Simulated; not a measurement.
# C3H4AlNO: one molecule under many settings, part 2 of 2

Gaussian basis; the settings change from run to run. The steps go on from the part before.

### Step 7. RPBE/STO-3G

This run has multiplicity 3, atoms shaken by 0.15 Å, D3(BJ) dispersion.

File in.yaml:

```yaml
crystal:
  periodic: [false, false, false]
  atoms:
    - {symbol: C, position_ang: [1.126895, -2.983785, -0.949317]}
    - {symbol: N, position_ang: [0.520057, -1.636474, -0.857998]}
    - {symbol: Al, position_ang: [0.060269, -0.196078, -0.295842]}
    - {symbol: O, position_ang: [-0.516008, 1.560917, -0.678708]}
    - {symbol: C, position_ang: [-0.717612, 1.651030, 0.902944]}
    - {symbol: C, position_ang: [-0.731366, 2.340445, 1.563463]}
    - {symbol: H, position_ang: [0.249362, -3.776053, -1.288415]}
    - {symbol: H, position_ang: [2.151649, -2.959581, -1.312601]}
    - {symbol: H, position_ang: [-0.678604, 2.609036, 2.656759]}
    - {symbol: H, position_ang: [-1.393085, 3.332644, 0.802673]}
basis:
  gaussian: {orbitals: STO-3G}
magnetization: {spin_polarized: true, initial_magnetization: 2}
hamiltonian: {xc: {name: RPBE}, dispersion: d3bj}
```

On the command line:

```console
$ dft run in.yaml --threads 4 --pin off --events-out ev --progress --plain --max-ram 10444MiB
```

Standard output:

```text
Functional definition: RPBE
  name "RPBE"
  cite "Hammer, Hansen & Nørskov, Phys. Rev. B 59, 7413 (1999) doi:10.1103/PhysRevB.59.7413"
  cite "Perdew, Burke & Ernzerhof, Phys. Rev. Lett. 77, 3865 (1996) doi:10.1103/PhysRevLett.77.3865"
  parameter kappa = 0.804
  parameter beta = 0.06672455060314922
  exchange = rpbe_x(kappa = kappa, mu = beta*pi^2/3)
  correlation = pbe_c(beta = beta)
505 factors; integrals over basis functions are off by at most 5.8e-5 eV
mean field evaluation 1: about -13118.5101 eV, gradient 3.0e1 eV
mean field evaluation 2: about -13001.3216 eV, gradient 1.1e2 eV
mean field evaluation 4: about -13120.4205 eV, gradient 2.8e1 eV
mean field evaluation 8: about -13126.3244 eV, gradient 1.0e0 eV
mean field evaluation 16: about -13126.1822 eV, gradient 2.7e-3 eV
mean field evaluation 32: about -13124.5566 eV, gradient 1.1e1 eV
mean field -13126.18224437 eV, -482.3783002347 hartree, gradient 3.7e-5 eV, S^2 2.029457; 5 other end points of the search recorded, 0 dependent functions left out
reference -13126.18227136 eV, -482.3783012265 hartree; 26, 24 occupied and 12, 14 virtual orbitals, 505 factors
Total energy: -13127.30247432 eV, -482.4194679261 hartree
```

Run time: 0.6 s. Hardware: 4 threads of Intel Xeon 6975P-C, shared host.

⟨S²⟩ 2.029.

### Step 8. rPW86-PBE/cc-pVTZ-DK

Set apart from the defaults: atoms shaken by 0.15 Å, rVV10 dispersion, the search for lower states set to off.

File in.yaml:

```yaml
crystal:
  periodic: [false, false, false]
  atoms:
    - {symbol: C, position_ang: [0.745459, -2.849040, -1.325777]}
    - {symbol: N, position_ang: [0.672681, -1.396287, -0.943404]}
    - {symbol: Al, position_ang: [0.024115, 0.182119, -0.198134]}
    - {symbol: O, position_ang: [-0.656409, 1.233715, -0.747158]}
    - {symbol: C, position_ang: [-0.616742, 1.566255, 0.570377]}
    - {symbol: C, position_ang: [-0.644702, 2.337590, 1.646520]}
    - {symbol: H, position_ang: [0.375160, -3.440399, -1.489019]}
    - {symbol: H, position_ang: [1.972699, -2.815087, -1.167787]}
    - {symbol: H, position_ang: [-0.574066, 2.158211, 2.350000]}
    - {symbol: H, position_ang: [-1.052200, 3.438244, 1.302018]}
basis:
  gaussian: {orbitals: cc-pVTZ-DK}
hamiltonian: {xc: {name: rPW86-PBE}, dispersion: rvv10}
scf: {lower_state_search: off}
```

Same command.

Standard output, cut to the lines that bear on the results:

```text
Functional definition: rPW86-PBE+rVV10
  name "rPW86-PBE+rVV10"
  cite "Murray, Lee & Langreth, J. Chem. Theory Comput. 5, 2754 (2009) doi:10.1021/ct900365q"
  cite "Perdew, Burke & Ernzerhof, Phys. Rev. Lett. 77, 3865 (1996) doi:10.1103/PhysRevLett.77.3865"
  cite "Vydrov & Van Voorhis, J. Chem. Phys. 133, 244103 (2010) doi:10.1063/1.3521275"
  cite "Sabatini, Gorni & de Gironcoli, Phys. Rev. B 87, 041108(R) (2013) doi:10.1103/PhysRevB.87.041108"
  parent "pbe"
[...]
1350 factors; their error is unknown
[...]
mean field -13325.90473375 eV, -489.7179663426 hartree, gradient 3.2e-6 eV, S^2 0.000000; 0 other end points of the search recorded, 0 dependent functions left out
reference -13325.90485607 eV, -489.7179708377 hartree; 25, 25 occupied and 215, 215 virtual orbitals, 1350 factors
Total energy: -13325.90485607 eV, -489.7179708377 hartree
Relativity: scalar
Checks for a lower state left out: stability, starts, cluster_reference, orbital_swaps, neighbouring_geometries, increment
```

Wall time 1.8 s (4 threads of Intel Xeon 6975P-C, shared host); peak memory 0.32 GiB.

### Step 9. B2GP-PLYP/6-31G

Options: atoms shaken by 0.03 Å.

File in.yaml:

```yaml
crystal:
  periodic: [false, false, false]
  atoms:
    - {symbol: C, position_ang: [0.997199, -2.710860, -1.141609]}
    - {symbol: N, position_ang: [0.592431, -1.700638, -0.773611]}
    - {symbol: Al, position_ang: [0.014683, -0.144420, -0.165450]}
    - {symbol: O, position_ang: [-0.624140, 1.358597, -0.789278]}
    - {symbol: C, position_ang: [-0.464723, 1.409035, 0.614945]}
    - {symbol: C, position_ang: [-0.881248, 2.387262, 1.370524]}
    - {symbol: H, position_ang: [0.360213, -3.622549, -1.216098]}
    - {symbol: H, position_ang: [2.066390, -2.971942, -1.377665]}
    - {symbol: H, position_ang: [-0.712146, 2.375845, 2.502216]}
    - {symbol: H, position_ang: [-1.256980, 3.403102, 1.018278]}
basis:
  gaussian: {orbitals: 6-31G}
hamiltonian: {xc: {name: B2GP-PLYP}}
output: {forces: true}
```

Same command.

Standard output, cut to the lines that bear on the results:

```text
Functional definition: B2GP-PLYP
  name "B2GP-PLYP"
  cite "Karton, Tarnopolsky, Lamère, Schatz & Martin, J. Phys. Chem. A 112, 12868 (2008) doi:10.1021/jp801805p"
  cite "Becke, Phys. Rev. A 38, 3098 (1988) doi:10.1103/PhysRevA.38.3098"
  cite "Lee, Yang & Parr, Phys. Rev. B 37, 785 (1988) doi:10.1103/PhysRevB.37.785"
[...]
854 factors; integrals over basis functions are off by at most 2.5e-4 eV
[...]
mean field -13282.15729309 eV, -488.1102775517 hartree, gradient 5.2e-6 eV, S^2 0.000000; 0 other end points of the search recorded, 0 dependent functions left out
10 core orbitals not correlated: weight in the atoms' cores, before any rotation towards them, 1.000 or more for the frozen orbitals, at most 0.000 for the correlated occupied ones
reference -13282.15741046 eV, -488.1102818648 hartree; 15, 15 occupied and 41, 41 virtual orbitals, 854 factors
[...]
Atom 0 at     0.997199    -2.710860    -1.141609 Å, force     4.287465   -11.528549    -3.484353 eV/Å
Atom 1 at     0.592431    -1.700638    -0.773611 Å, force    -4.181031    11.541110     4.082631 eV/Å
Atom 2 at     0.014683    -0.144420    -0.165450 Å, force     1.215212    -3.187279    -0.842423 eV/Å
Atom 3 at    -0.624140     1.358597    -0.789278 Å, force    -0.387643     0.564478    -2.652812 eV/Å
Atom 4 at    -0.464723     1.409035     0.614945 Å, force    -0.510463     0.986907     1.544778 eV/Å
Atom 5 at    -0.881248     2.387262     1.370524 Å, force    -0.184679     3.031947     3.313032 eV/Å
Atom 6 at     0.360213    -3.622549    -1.216098 Å, force     0.130557     0.078275    -0.234595 eV/Å
Atom 7 at     2.066390    -2.971942    -1.377665 Å, force    -0.446459     0.438687    -0.033434 eV/Å
Atom 8 at    -0.712146     2.375845     2.502216 Å, force    -0.296500    -0.221059    -1.746702 eV/Å
Atom 9 at    -1.256980     3.403102     1.018278 Å, force     0.373540    -1.704517     0.053879 eV/Å
Dipole moment:     0.359648    -0.864634     0.132806 e Å
```

Wall time 1.3 s (4 threads of Intel Xeon 6975P-C, shared host).

Largest force 12.936 eV/Å, dipole 4.54 D.

### Step 10. revPBE0/def2-TZVPD

Options: density fitting with def2-universal-jkfit, D4 dispersion, high accuracy.

File in.yaml:

```yaml
crystal:
  periodic: [false, false, false]
  atoms:
    - {symbol: C, position_ang: [1.003362, -2.755771, -1.126572]}
    - {symbol: N, position_ang: [0.585242, -1.640907, -0.764063]}
    - {symbol: Al, position_ang: [0.027477, -0.107766, -0.218215]}
    - {symbol: O, position_ang: [-0.620331, 1.383301, -0.793437]}
    - {symbol: C, position_ang: [-0.512907, 1.442120, 0.621341]}
    - {symbol: C, position_ang: [-0.842384, 2.450839, 1.407252]}
    - {symbol: H, position_ang: [0.341961, -3.629604, -1.221018]}
    - {symbol: H, position_ang: [2.059283, -2.935392, -1.377047]}
    - {symbol: H, position_ang: [-0.711286, 2.370374, 2.477872]}
    - {symbol: H, position_ang: [-1.247416, 3.371506, 0.996887]}
basis:
  gaussian: {orbitals: def2-TZVPD, fitting: {mean_field: def2-universal-jkfit}}
hamiltonian: {xc: {name: revPBE0}, dispersion: d4}
accuracy: high
```

Same command.

Standard output, cut to the lines that bear on the results:

```text
Functional definition: revPBE0
  name "revPBE0"
  cite "Zhang & Yang, Phys. Rev. Lett. 80, 890 (1998) doi:10.1103/PhysRevLett.80.890"
  cite "Adamo & Barone, J. Chem. Phys. 110, 6158 (1999) doi:10.1063/1.478522"
  cite "Perdew, Burke & Ernzerhof, Phys. Rev. Lett. 77, 3865 (1996) doi:10.1103/PhysRevLett.77.3865"
[...]
579 factors; integrals over basis functions are off by at most 8.8e-1 eV
[...]
mean field -13306.88454435 eV, -489.0189872745 hartree, gradient 1.1e-8 eV, S^2 0.000000; 0 other end points of the search recorded, 0 dependent functions left out
reference -13306.88454946 eV, -489.0189874624 hartree; 25, 25 occupied and 242, 242 virtual orbitals, 579 factors
Total energy: -13307.34851770 eV, -489.0360379808 hartree
```

Run time: 2.9 s. Hardware: 4 threads of Intel Xeon 6975P-C, shared host; peak memory 0.47 GiB.

### Step 11. The runs in one table

| level | charge | multiplicity | geometry | functions | energy (eV) | time |
| --- | --- | --- | --- | --- | --- | --- |
| RPA/6-31G* | 1 | 2 | scaled | 102 | -13277.506 | 3.2 s |
| r2SCANh/6-31G | 0 | 1 | relaxed | 66 | -13300.323 | 0.8 s |
| r2SCAN50/def2-TZVP | 1 | 2 | scaled | 216 | -13294.175 | 28 s |
| PBE/def2-mTZVPP | 1 | 2 | scaled | 147 | -13287.852 | 4.8 s |
| BHLYP/cc-pVTZ | 0 | 1 | relaxed | 240 | -13307.675 | 2.2 s |
| RPBE/STO-3G | 0 | 3 | shaken | 38 | -13127.302 | 0.6 s |
| rPW86-PBE/cc-pVTZ-DK | 0 | 1 | shaken | 240 | -13325.905 | 1.8 s |
| B2GP-PLYP/6-31G | 0 | 1 | shaken | 66 | -13288.359 | 1.3 s |
| revPBE0/def2-TZVPD | 0 | 1 | relaxed | 267 | -13307.349 | 2.9 s |

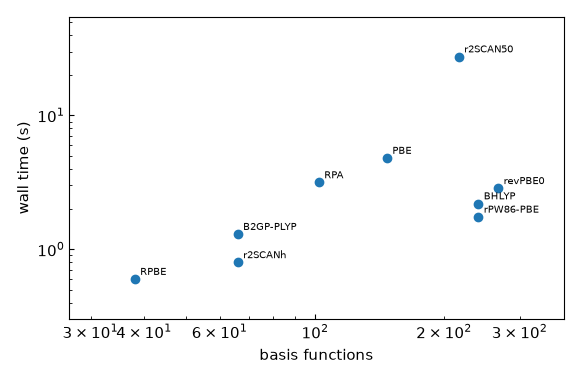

Wall time against the number of basis functions (shared host).

### Step 12. Summary of results

This closing draws on all 2 parts.

| quantity | value |
| --- | --- |
| runs | 9 |
| quickest | RPBE/STO-3G, 0.6 s |
| slowest | r2SCAN50/def2-TZVP, 28 s |
| spread of total energies, same state and geometry | 7.4 eV |

r2SCAN50/def2-TZVP took 46 times as long as RPBE/STO-3G. The jobs differ in tasks and options as well as level. The totals spread over 7 eV; they can't be compared across methods or bases. At the PBE0-D4/def2-TZVP geometry and in the same state, runs without warnings or point charges leave forces up to 0.51 eV/Å (BHLYP/cc-pVTZ), against 12.9 eV/Å where the atoms were moved.
